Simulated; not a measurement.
# F_i in MgF₂: formation energy and charge states

An F interstitial, placed in a void with 5 neighbours (F_i) in MgF₂ (P4₂/mnm), in a supercell of 72 atoms, by PBEsol. Formation energies are given under F-rich conditions. The solid line is the lowest formation energy, dotted lines continue each charge state, and the slope is the charge.

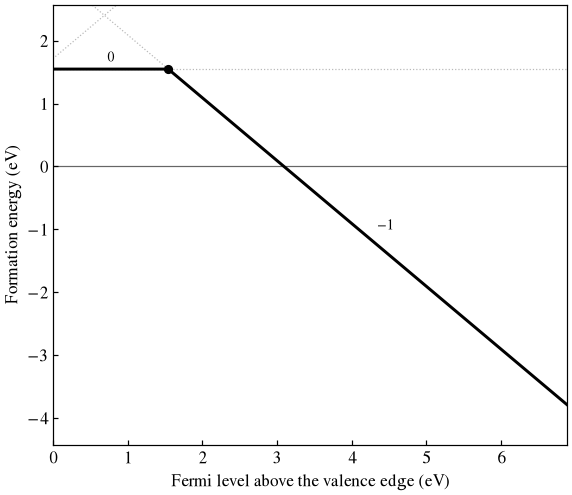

From the valence edge to the conduction edge the lowest charge state goes 0 → −1. The transition level is ε(0/−1) = 1.54 eV above the valence edge. ε(+1/0) lies less than 0.2 eV outside the gap, too little to rule it out inside. The formation energy is negative above about 3.1 eV; the crystal would take up the defect until the Fermi level leaves that range.

Charge states from +1 to −1 were run. Only this site was run; in some charge states another one may be lower. Charged states carry corrections for the periodic images and the potential's zero, of up to 0.51 eV. The gap of 6.89 eV is that of PBEsol, which is as a rule too small; with a hybrid functional levels can move by an eV or more too. Each limit is set by that element alone; where another compound of these elements is stable, the true range is narrower.

Unless a measurement is named, the values are calculated.

Measured cost of this study's runs, whether or not they are used above, all on 4 threads of Intel Xeon 6975P-C (Granite Rapids), shared host:

| run | level | formula | atoms | charge | k-mesh | cutoff | runs | wall time |
| --- | --- | --- | --- | --- | --- | --- | --- | --- |
| relaxation of atoms | PBEsol | Mg24F49 | 73 | -1 | 1×1×1 | 420 eV | 1 | 52 s |
| relaxation of atoms | PBEsol, spin-polarised | Mg24F49 | 73 | 0 | 1×1×1 | 420 eV | 1 | 2 min |
| relaxation of atoms | PBEsol | Mg24F49 | 73 | +1 | 1×1×1 | 420 eV | 1 | 92 s |
| relaxation of atoms | PBEsol, spin-polarised | Mg24F49 | 73 | +1 | 1×1×1 | 420 eV | 1 | 2.1 min |
| relaxation of atoms | PBEsol | MgF2 | 18 | 0 | 2×2×1 | 420 eV | 1 | 1.3 s |
| SCF and bands | PBEsol | MgF2 | 6 | 0 | 6×6×9 | 420 eV | 2 | 1.6 to 1.7 s each |
| SCF, from a saved state | PBEsol | Mg24F49 | 73 | -1 | 2×2×2 | 420 eV | 1 | 31 s |
| SCF, from a saved state | PBEsol, spin-polarised | Mg24F49 | 73 | 0 | 2×2×2 | 420 eV | 3 | 78 s to 1.7 min each |
| SCF and fields at the nuclei, from a saved state | PBEsol, spin-polarised | Mg24F49 | 73 | 0 | 2×2×2 | 420 eV | 1 | 69 s |
| SCF, from a saved state | PBEsol | Mg24F49 | 73 | +1 | 2×2×2 | 420 eV | 1 | 35 s |
| SCF and fields at the nuclei, from a saved state | PBEsol, spin-polarised | Mg24F49 | 73 | +1 | 2×2×2 | 420 eV | 1 | 90 s |
| SCF | PBEsol | MgF2 | 18 | 0 | 4×4×2 | 420 eV | 1 | 0.93 s |
| place-levels (post-processing) | PBEsol | Mg24F49 | 73 | 0 | – | – | 1 | 0.36 s |

Each time is that of one step. Some steps read the files of earlier runs, which need not all be listed here.
